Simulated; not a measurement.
# Atoms in LuPO₄

LuPO₄ (space group I4₁/amd, No. 141), a = 6.797 Å and c = 5.955 Å. The picture shows the structure after relaxing cell and atoms with r²SCAN.

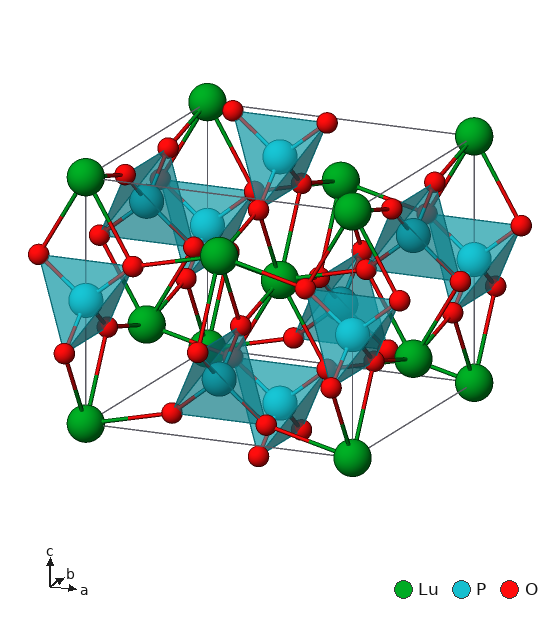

The P atoms sit inside the shaded polyhedra. The frame is the conventional cell. Atoms beyond the cell are drawn where they complete the neighbours of those inside.

Each Lu has eight O neighbours, 2.26–2.34 Å away. Around each P lie four O, at the corners of a distorted tetrahedron, 1.54 Å away. No two PO₄ tetrahedra have an atom in common. Each O is bound to two Lu and one P. The bonds link all atoms into one three-dimensional net.

The conventional cell holds 4 formula units in 275.1 Å³, which makes a density of 6.52 g/cm³.

Cost of the run (cell relaxation, r2SCAN, LuPO4, 12 atoms, k-mesh 6×6×6, cutoff 500 eV): 51 s of wall time on 1 thread of AMD EPYC 9R45 (Zen 5), shared host.
